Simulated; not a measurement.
# GaN: an energy map of one atom, part 2 of 3

The task, for GaN: map the energy of atom 3 (N) over a plane.

DFT PBE, scalar-relativistic, plane waves, PAW. Earlier steps stand in the parts before.

## 16. Point p = -0.100, q = 0.200

The COD entry's cell or inner coordinates are ideal or old and differ from later refinements, so a difference from it is no clean test against experiment.

File input.yaml:

```yaml
crystal:
  lattice:
    - [3.2184289119, 0.0, 0.0]
    - [-1.609214456, 2.7872411979, 0.0]
    - [0.0, 0.0, 5.2430304311]
  atoms:
    - { symbol: Ga, position: [0.3333333333, 0.6666666667, 0.9991316867] }
    - { symbol: Ga, position: [0.6666666667, 0.3333333333, 0.4991316867] }
    - { symbol: "N", position: [0.3153944481, 0.6307888962, 0.4140141915] }
    - { symbol: "N", position: [0.6666666667, 0.3333333333, 0.8758683133] }
basis:
  ecutwfc: 420
kpoints:
  mp_grid: { grid: [12, 12, 6] }
hamiltonian:
  xc: pbe
scf:
  occupations: { method: gaussian, width: 0.05 }
output:
  forces: true
  stress: true
  eigenvalues: true
  write_density: true
  write_potential: true
  elf: true
  volumetric_format: npy
```

The run is started by

```console
$ dft run input.yaml --threads 2 --pin off --max-ram 5120MiB --backend cpu --events-out ev --progress --plain --runs-dir out
```

The program printed:

```text
[... 32 lines left out ...]
SCF 1 converged in 7 iterations: F = -8335.497502 eV  dr2 = 1.42e-8
SCF converged after 7 iterations
Free energy (F): -8335.497502 eV
Harris-Foulkes:  -8335.497502 eV  (|F-HF|=1.55e-8)
Internal energy: -8335.497502 eV  (E = F + TS)
E sigma→0 (E₀):  -8335.497502 eV
Fermi energy:    10.145811 eV
--- Per-component energies (eV) ---
  E_band       = -24.635681
  E_kinetic    = 492.726477
  E_local      = -3961.016320  (includes V_loc(G=0)·N_el)
  E_nonlocal   = 948.729242
  E_hartree    = 1818.589298
  E_xc         = -257.002959
  E_vxc        = -267.463839  (∫ρ·V_xc dr)
  E_paw        = -4240.655281  (= ΣΔE_a)
  E_vpaw       = -874.789029  (= ΣTr[D̂ρ^β])
  E_aug_tail   = 0.000010  (compensation charges beyond the density's cutoff)
  E_ewald      = -3136.867969
  E_smearing   = -0.000000  (= −TS)
  E_closure    = -0.000000  (closes the sum)
  Σ components = -8335.497502   (vs F -8335.497502, Δ=0.00e0)
--- Forces (eV/Å), atoms counted from 1 ---
  atom   1  Ga     0.00000000    -0.12923201     0.46635402
  atom   2  Ga     0.00000000    -1.29677734     0.82588196
  atom   3  N     -0.00000000     1.48327409    -2.42708923
  atom   4  N      0.00000000    -0.05724324     1.13483565
  max |Σ_I F_I| component: 2.15e-5 eV/Å
--- Stress (GPa, compression-positive) ---
        8.790783       0.000000       0.000000
        0.000000       0.386917      -1.209894
        0.000000      -1.209896      -1.704256
  P = ⅓ Tr σ = 2.4911 GPa (24.911 kbar)
--- Band table (eV; the first three rows and the last of 242) ---
  k-point 0: bands = ["-6.5614", "-5.7660", "-4.2759", "-4.2683", "-4.2041", "-4.1679", "-4.1130", "-4.0547", "-4.0509", "-3.8442", "-3.8242", "-2.5736", "2.6856", "8.0189", "8.4172", "9.1354", "9.2446", "9.3583", "10.9333", "13.2365", "17.8454", "18.9849"]
  k-point 1: bands = ["-6.4948", "-5.7879", "-4.2759", "-4.2691", "-4.1856", "-4.1733", "-4.1161", "-4.0452", "-4.0449", "-3.8451", "-3.8250", "-2.8091", "3.1349", "8.0719", "8.4663", "8.5301", "9.0751", "9.1947", "11.6507", "13.3037", "17.5088", "18.9617"]
  k-point 2: bands = ["-6.3278", "-5.8606", "-4.2756", "-4.2705", "-4.1835", "-4.1560", "-4.0798", "-4.0337", "-4.0243", "-3.8471", "-3.8269", "-3.2745", "4.2403", "7.1464", "8.2034", "8.6032", "8.9287", "9.0610", "12.6440", "13.4281", "16.7656", "18.8808"]
  k-point 241: bands = ["-5.5914", "-5.5665", "-4.1918", "-4.1525", "-4.1403", "-4.0479", "-4.0042", "-3.9790", "-3.9031", "-3.8378", "-2.6263", "-2.3626", "2.9903", "3.5539", "5.8042", "6.1346", "7.7288", "8.0899", "14.1932", "15.3741", "16.4215", "17.3526"]
```

It took 4.7 s on 2 threads of AMD EPYC 9R45 (Zen 5), shared host; peak memory 0.59 GiB.

The maps below are laid out on this run's own conventional cell (a, b, c = 5.574, 3.218, 5.243 Å).

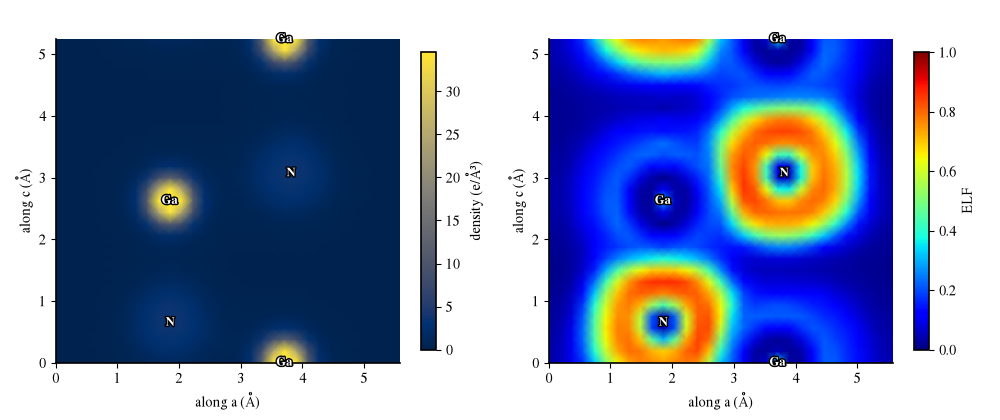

Density (left) and ELF (right) in a lattice plane of the grid's cell (edges 5.57 and 5.24 Å, at 0.000 of the third edge), which holds Ga and N. Only atoms in the plane are labelled; the density scale stops at 34.55 e/Å³. Both are smooth fields of the valence electrons: close to the nuclei they are not physical.

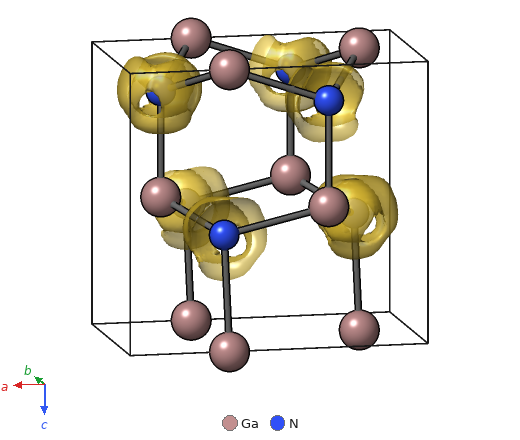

Surface of ELF = 0.79, drawn in one cell.

Maxima of ELF outside the ion cores: 0.86 on the N–Ga line, 0.7 Å from N; 0.85 in the shell around N, 0.7 Å from N.

## 17. p = 0.000, q = -0.100

input.yaml: that of step 16 with these lines changed.

```diff
@@ -8,3 +8,3 @@
     - { symbol: Ga, position: [0.6666666667, 0.3333333333, 0.4991316867] }
-    - { symbol: "N", position: [0.3153944481, 0.6307888962, 0.4140141915] }
+    - { symbol: "N", position: [0.3333333333, 0.6666666667, 0.3567953742] }
     - { symbol: "N", position: [0.6666666667, 0.3333333333, 0.8758683133] }
@@ -22,5 +22 @@
   eigenvalues: true
-  write_density: true
-  write_potential: true
-  elf: true
-  volumetric_format: npy
```

The run is started by

```console
$ dft run input.yaml --threads 2 --pin off --max-ram 5120MiB --backend cpu --events-out ev --progress --plain --runs-dir out
```

The program printed (excerpt; [...] marks lines left out):

```text
[...]
SCF converged after 6 iterations
Free energy (F): -8335.744476 eV
[...]
E sigma→0 (E₀):  -8335.744476 eV
Fermi energy:    10.132551 eV
[...]
--- Forces (eV/Å), atoms counted from 1 ---
  atom   1  Ga    -0.00000000    -0.00000000    -0.91282667
  atom   2  Ga     0.00000000     0.00000000    -0.49467432
  atom   3  N      0.00000000    -0.00000000     1.97951423
  atom   4  N     -0.00000000     0.00000000    -0.57202749
[...]
--- Stress (GPa, compression-positive) ---
       -1.316717       0.000000      -0.000000
        0.000000      -1.316717       0.000000
       -0.000000       0.000000       4.425045
  P = ⅓ Tr σ = 0.5972 GPa (5.972 kbar)
--- Band table (eV; the first three rows and the last of 100) ---
[... band rows left out ...]
[...]
```

It took 1.4 s on 2 threads of AMD EPYC 9R45 (Zen 5), shared host; peak memory 0.46 GiB.

## 18. Point p = 0.000, q = 0.100

input.yaml: that of step 17 with these lines changed.

```diff
@@ -8,3 +8,3 @@
     - { symbol: Ga, position: [0.6666666667, 0.3333333333, 0.4991316867] }
-    - { symbol: "N", position: [0.3333333333, 0.6666666667, 0.3567953742] }
+    - { symbol: "N", position: [0.3333333333, 0.6666666667, 0.3949412524] }
     - { symbol: "N", position: [0.6666666667, 0.3333333333, 0.8758683133] }
```

The run is started by

```console
$ dft run input.yaml --threads 2 --pin off --max-ram 5120MiB --backend cpu --events-out ev --progress --plain --runs-dir out
```

The program printed (excerpt; [...] marks lines left out):

```text
[...]
SCF converged after 6 iterations
Free energy (F): -8335.764374 eV
[...]
E sigma→0 (E₀):  -8335.764374 eV
Fermi energy:    10.141881 eV
[...]
--- Forces (eV/Å), atoms counted from 1 ---
  atom   1  Ga     0.00000000    -0.00000000     0.39473032
  atom   2  Ga     0.00000000     0.00000000     0.41754537
  atom   3  N     -0.00000000    -0.00000000    -1.37926980
  atom   4  N      0.00000000     0.00000000     0.56697976
[...]
--- Stress (GPa, compression-positive) ---
        1.722919       0.000000      -0.000000
        0.000000       1.722919       0.000000
       -0.000000      -0.000000      -1.763646
  P = ⅓ Tr σ = 0.5607 GPa (5.607 kbar)
--- Band table (eV; the first three rows and the last of 100) ---
[... band rows left out ...]
[...]
```

Wall time 1.5 s (2 threads of AMD EPYC 9R45 (Zen 5), shared host); peak memory 0.46 GiB.

## 19. Point p = 0.100, q = -0.200

input.yaml: that of step 18 with these lines changed.

```diff
@@ -8,3 +8,3 @@
     - { symbol: Ga, position: [0.6666666667, 0.3333333333, 0.4991316867] }
-    - { symbol: "N", position: [0.3333333333, 0.6666666667, 0.3949412524] }
+    - { symbol: "N", position: [0.3512722186, 0.7025444372, 0.3377224351] }
     - { symbol: "N", position: [0.6666666667, 0.3333333333, 0.8758683133] }
```

The run is started by

```console
$ dft run input.yaml --threads 2 --pin off --max-ram 5120MiB --backend cpu --events-out ev --progress --plain --runs-dir out
```

The program printed (excerpt; [...] marks lines left out):

```text
[...]
SCF converged after 6 iterations
Free energy (F): -8335.377900 eV
[...]
E sigma→0 (E₀):  -8335.377900 eV
Fermi energy:    10.154376 eV
[...]
--- Forces (eV/Å), atoms counted from 1 ---
  atom   1  Ga     0.00000000    -0.05195584    -2.56142979
  atom   2  Ga    -0.00000000     0.74225255    -0.91160633
  atom   3  N      0.00000000    -0.76239349     4.62241387
  atom   4  N     -0.00000000     0.07209005    -1.14940690
[...]
--- Stress (GPa, compression-positive) ---
       -3.316156      -0.000000      -0.000000
       -0.000000       0.020898       2.162465
       -0.000000       2.162463      12.761082
  P = ⅓ Tr σ = 3.1553 GPa (31.553 kbar)
--- Band table (eV; the first three rows and the last of 242) ---
[... band rows left out ...]
[...]
```

It took 3.2 s on 2 threads of AMD EPYC 9R45 (Zen 5), shared host; peak memory 0.58 GiB.

## 20. p = 0.100, q = 0.000

input.yaml: that of step 19 with these lines changed.

```diff
@@ -8,3 +8,3 @@
     - { symbol: Ga, position: [0.6666666667, 0.3333333333, 0.4991316867] }
-    - { symbol: "N", position: [0.3512722186, 0.7025444372, 0.3377224351] }
+    - { symbol: "N", position: [0.3512722186, 0.7025444372, 0.3758683133] }
     - { symbol: "N", position: [0.6666666667, 0.3333333333, 0.8758683133] }
@@ -22 +22,5 @@
   eigenvalues: true
+  write_density: true
+  write_potential: true
+  elf: true
+  volumetric_format: npy
```

The run is started by

```console
$ dft run input.yaml --threads 2 --pin off --max-ram 5120MiB --backend cpu --events-out ev --progress --plain --runs-dir out
```

The program printed (excerpt; [...] marks lines left out):

```text
[...]
SCF converged after 6 iterations
Free energy (F): -8335.767776 eV
[...]
E sigma→0 (E₀):  -8335.767776 eV
Fermi energy:    10.139853 eV
[...]
--- Forces (eV/Å), atoms counted from 1 ---
  atom   1  Ga    -0.00000000     0.10890493     0.02199373
  atom   2  Ga    -0.00000000     1.30330142     0.13630355
  atom   3  N      0.00000000    -1.48002734    -0.15984519
  atom   4  N     -0.00000000     0.06781194     0.00151834
[...]
--- Stress (GPa, compression-positive) ---
       -2.463755      -0.000000      -0.000000
       -0.000000       3.948099       2.076578
       -0.000000       2.076578       0.180843
  P = ⅓ Tr σ = 0.5551 GPa (5.551 kbar)
--- Band table (eV; the first three rows and the last of 242) ---
[... band rows left out ...]
[...]
```

It took 4.3 s on 2 threads of AMD EPYC 9R45 (Zen 5), shared host; peak memory 0.59 GiB.

Axes a, b and c in the maps are those of this run's conventional cell (a, b, c = 5.574, 3.218, 5.243 Å).

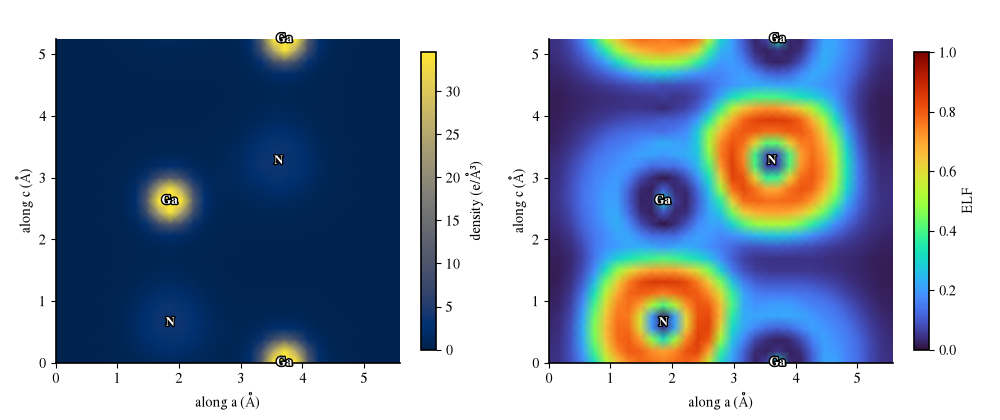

Density (left) and ELF (right) in a lattice plane of the grid's cell (edges 5.57 and 5.24 Å, at 0.000 of the third edge), which holds Ga and N. Only atoms in the plane are labelled; the density scale stops at 34.54 e/Å³. Both are smooth fields of the valence electrons: close to the nuclei they are not physical.

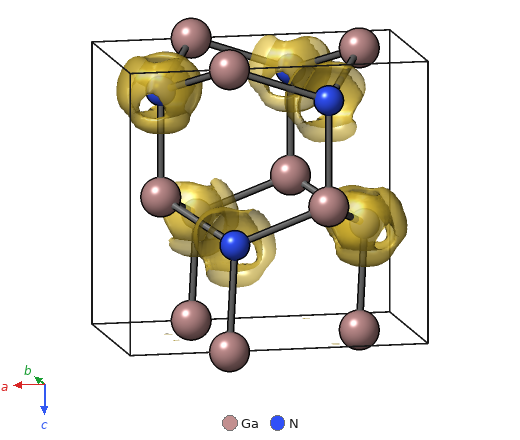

Surface of ELF = 0.79, drawn in one cell.

Outside the cores ELF peaks at 0.86 on the N–Ga line, 0.7 Å from N; 0.85 in the shell around N, 0.6 Å from N.

## 21. p = 0.100, q = 0.200

input.yaml: that of step 20 with these lines changed.

```diff
@@ -8,3 +8,3 @@
     - { symbol: Ga, position: [0.6666666667, 0.3333333333, 0.4991316867] }
-    - { symbol: "N", position: [0.3512722186, 0.7025444372, 0.3758683133] }
+    - { symbol: "N", position: [0.3512722186, 0.7025444372, 0.4140141915] }
     - { symbol: "N", position: [0.6666666667, 0.3333333333, 0.8758683133] }
@@ -22,5 +22 @@
   eigenvalues: true
-  write_density: true
-  write_potential: true
-  elf: true
-  volumetric_format: npy
```

The run is started by

```console
$ dft run input.yaml --threads 2 --pin off --max-ram 5120MiB --backend cpu --events-out ev --progress --plain --runs-dir out
```

The program printed (excerpt; [...] marks lines left out):

```text
[...]
SCF converged after 7 iterations
Free energy (F): -8335.476375 eV
[...]
E sigma→0 (E₀):  -8335.476375 eV
Fermi energy:    10.145857 eV
[...]
--- Forces (eV/Å), atoms counted from 1 ---
  atom   1  Ga    -0.00000000     0.13285786     0.46667209
  atom   2  Ga    -0.00000000     1.91583423     0.85818864
  atom   3  N      0.00000000    -2.12034666    -2.45961585
  atom   4  N     -0.00000000     0.07163626     1.13473920
[...]
--- Stress (GPa, compression-positive) ---
       -0.278723      -0.000000      -0.000000
       -0.000000       9.891923       2.134753
       -0.000000       2.134755      -1.654114
  P = ⅓ Tr σ = 2.6530 GPa (26.530 kbar)
--- Band table (eV; the first three rows and the last of 242) ---
[... band rows left out ...]
[...]
```

It took 3.4 s on 2 threads of AMD EPYC 9R45 (Zen 5), shared host; peak memory 0.58 GiB.

## 22. p = 0.200, q = -0.100

input.yaml: that of step 21 with these lines changed.

```diff
@@ -8,3 +8,3 @@
     - { symbol: Ga, position: [0.6666666667, 0.3333333333, 0.4991316867] }
-    - { symbol: "N", position: [0.3512722186, 0.7025444372, 0.4140141915] }
+    - { symbol: "N", position: [0.3692111038, 0.7384222076, 0.3567953742] }
     - { symbol: "N", position: [0.6666666667, 0.3333333333, 0.8758683133] }
@@ -22 +22,5 @@
   eigenvalues: true
+  write_density: true
+  write_potential: true
+  elf: true
+  volumetric_format: npy
```

The run is started by

```console
$ dft run input.yaml --threads 2 --pin off --max-ram 5120MiB --backend cpu --events-out ev --progress --plain --runs-dir out
```

The program printed (excerpt; [...] marks lines left out):

```text
[...]
SCF converged after 6 iterations
Free energy (F): -8335.501951 eV
[...]
E sigma→0 (E₀):  -8335.501951 eV
Fermi energy:    10.166994 eV
[...]
--- Forces (eV/Å), atoms counted from 1 ---
  atom   1  Ga    -0.00000000     0.12527123    -0.74614720
  atom   2  Ga    -0.00000000     2.46322182     0.08534456
  atom   3  N      0.00000000    -2.74236406     1.22980178
  atom   4  N     -0.00000000     0.15382181    -0.56900187
[...]
--- Stress (GPa, compression-positive) ---
       -4.250273      -0.000000      -0.000000
       -0.000000       6.855080       5.076926
       -0.000000       5.076924       4.914132
  P = ⅓ Tr σ = 2.5063 GPa (25.063 kbar)
--- Band table (eV; the first three rows and the last of 242) ---
[... band rows left out ...]
[...]
```

Wall time 4.5 s (2 threads of AMD EPYC 9R45 (Zen 5), shared host); peak memory 0.59 GiB.

Axes a, b and c in the maps are those of this run's conventional cell (a, b, c = 5.574, 3.218, 5.243 Å).

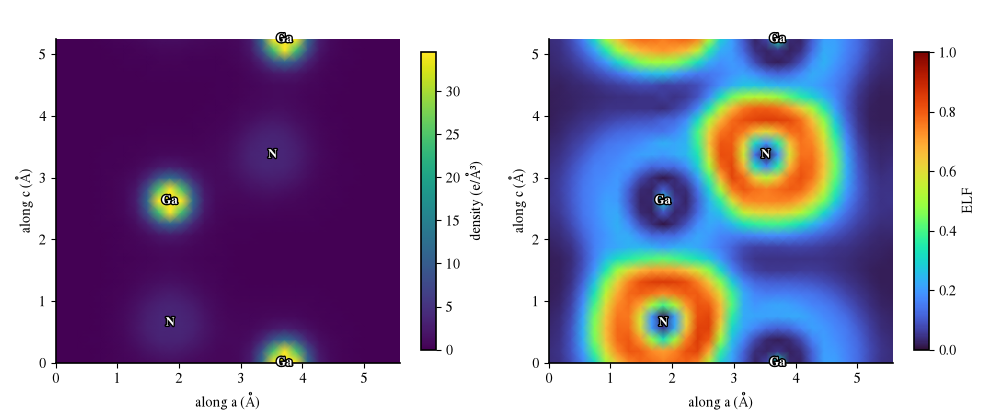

Density (left) and ELF (right) in a lattice plane of the grid's cell (edges 5.57 and 5.24 Å, at 0.000 of the third edge), which holds Ga and N. Only atoms in the plane are labelled; the density scale stops at 34.52 e/Å³. Both are smooth fields of the valence electrons: close to the nuclei they are not physical.

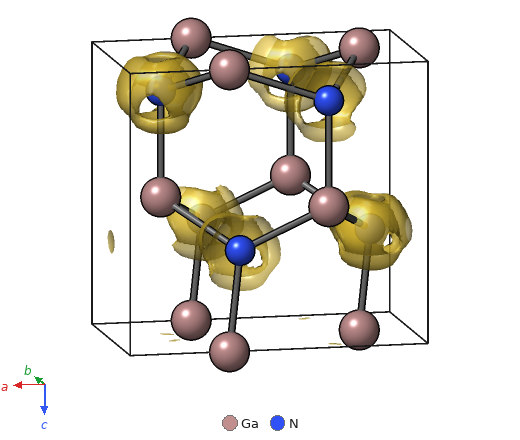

Surface of ELF = 0.79, drawn in one cell.

The highest ELF values outside the cores: 0.86 on the N–Ga line, 0.7 Å from N; 0.85 in the shell around N, 0.6 Å from N.

## 23. p = 0.200, q = 0.100

input.yaml: that of step 22 with these lines changed.

```diff
@@ -8,3 +8,3 @@
     - { symbol: Ga, position: [0.6666666667, 0.3333333333, 0.4991316867] }
-    - { symbol: "N", position: [0.3692111038, 0.7384222076, 0.3567953742] }
+    - { symbol: "N", position: [0.3692111038, 0.7384222076, 0.3949412524] }
     - { symbol: "N", position: [0.6666666667, 0.3333333333, 0.8758683133] }
@@ -22,5 +22 @@
   eigenvalues: true
-  write_density: true
-  write_potential: true
-  elf: true
-  volumetric_format: npy
```

The run is started by

```console
$ dft run input.yaml --threads 2 --pin off --max-ram 5120MiB --backend cpu --events-out ev --progress --plain --runs-dir out
```

The program printed (excerpt; [...] marks lines left out):

```text
[...]
SCF converged after 6 iterations
Free energy (F): -8335.377811 eV
[...]
E sigma→0 (E₀):  -8335.377811 eV
Fermi energy:    10.153366 eV
[...]
--- Forces (eV/Å), atoms counted from 1 ---
  atom   1  Ga    -0.00000000     0.26309894     0.43256830
  atom   2  Ga    -0.00000000     3.94202285     1.06093716
  atom   3  N      0.00000000    -4.35990237    -2.07055987
  atom   4  N     -0.00000000     0.15473364     0.57701856
[...]
--- Stress (GPa, compression-positive) ---
       -3.782644      -0.000000      -0.000000
       -0.000000      15.304678       5.642459
       -0.000000       5.642461      -0.729572
  P = ⅓ Tr σ = 3.5975 GPa (35.975 kbar)
--- Band table (eV; the first three rows and the last of 242) ---
[... band rows left out ...]
[...]
```

Wall time 3.3 s (2 threads of AMD EPYC 9R45 (Zen 5), shared host); peak memory 0.58 GiB.

## 24. Point p = -0.100, q = -0.100

input.yaml: that of step 23 with these lines changed.

```diff
@@ -8,3 +8,3 @@
     - { symbol: Ga, position: [0.6666666667, 0.3333333333, 0.4991316867] }
-    - { symbol: "N", position: [0.3692111038, 0.7384222076, 0.3949412524] }
+    - { symbol: "N", position: [0.3153944481, 0.6307888962, 0.3567953742] }
     - { symbol: "N", position: [0.6666666667, 0.3333333333, 0.8758683133] }
```

The run is started by

```console
$ dft run input.yaml --threads 2 --pin off --max-ram 5120MiB --backend cpu --events-out ev --progress --plain --runs-dir out
```

The program printed (excerpt; [...] marks lines left out):

```text
[...]
SCF converged after 6 iterations
Free energy (F): -8335.702634 eV
[...]
E sigma→0 (E₀):  -8335.702634 eV
Fermi energy:    10.159375 eV
[...]
--- Forces (eV/Å), atoms counted from 1 ---
  atom   1  Ga     0.00000000    -0.05011334    -0.87126404
  atom   2  Ga     0.00000000    -0.68066967    -0.39697799
  atom   3  N     -0.00000000     0.78747300     1.83845892
  atom   4  N      0.00000000    -0.05668580    -0.57022944
[...]
--- Stress (GPa, compression-positive) ---
        1.043846       0.000000       0.000000
        0.000000      -2.709924      -1.303718
        0.000000      -1.303717       4.420844
  P = ⅓ Tr σ = 0.9183 GPa (9.183 kbar)
--- Band table (eV; the first three rows and the last of 242) ---
[... band rows left out ...]
[...]
```

It took 3.3 s on 2 threads of AMD EPYC 9R45 (Zen 5), shared host; peak memory 0.55 GiB.

## 25. Point p = -0.100, q = 0.100

input.yaml: that of step 24 with these lines changed.

```diff
@@ -8,3 +8,3 @@
     - { symbol: Ga, position: [0.6666666667, 0.3333333333, 0.4991316867] }
-    - { symbol: "N", position: [0.3153944481, 0.6307888962, 0.3567953742] }
+    - { symbol: "N", position: [0.3153944481, 0.6307888962, 0.3949412524] }
     - { symbol: "N", position: [0.6666666667, 0.3333333333, 0.8758683133] }
```

The run is started by

```console
$ dft run input.yaml --threads 2 --pin off --max-ram 5120MiB --backend cpu --events-out ev --progress --plain --runs-dir out
```

The program printed (excerpt; [...] marks lines left out):

```text
[...]
SCF converged after 6 iterations
Free energy (F): -8335.696858 eV
[...]
E sigma→0 (E₀):  -8335.696858 eV
Fermi energy:    10.147272 eV
[...]
--- Forces (eV/Å), atoms counted from 1 ---
  atom   1  Ga     0.00000000    -0.12590945     0.40381161
  atom   2  Ga     0.00000000    -1.09169445     0.52325274
  atom   3  N     -0.00000000     1.27312156    -1.49700007
  atom   4  N      0.00000000    -0.05550995     0.56991772
[...]
--- Stress (GPa, compression-positive) ---
        5.839925       0.000000       0.000000
        0.000000      -0.937537      -1.228380
        0.000000      -1.228381      -1.612232
  P = ⅓ Tr σ = 1.0967 GPa (10.967 kbar)
--- Band table (eV; the first three rows and the last of 242) ---
[... band rows left out ...]
[...]
```

Run time: 3.2 s. Hardware: 2 threads of AMD EPYC 9R45 (Zen 5), shared host; peak memory 0.57 GiB.

[end of part 2 of 3]
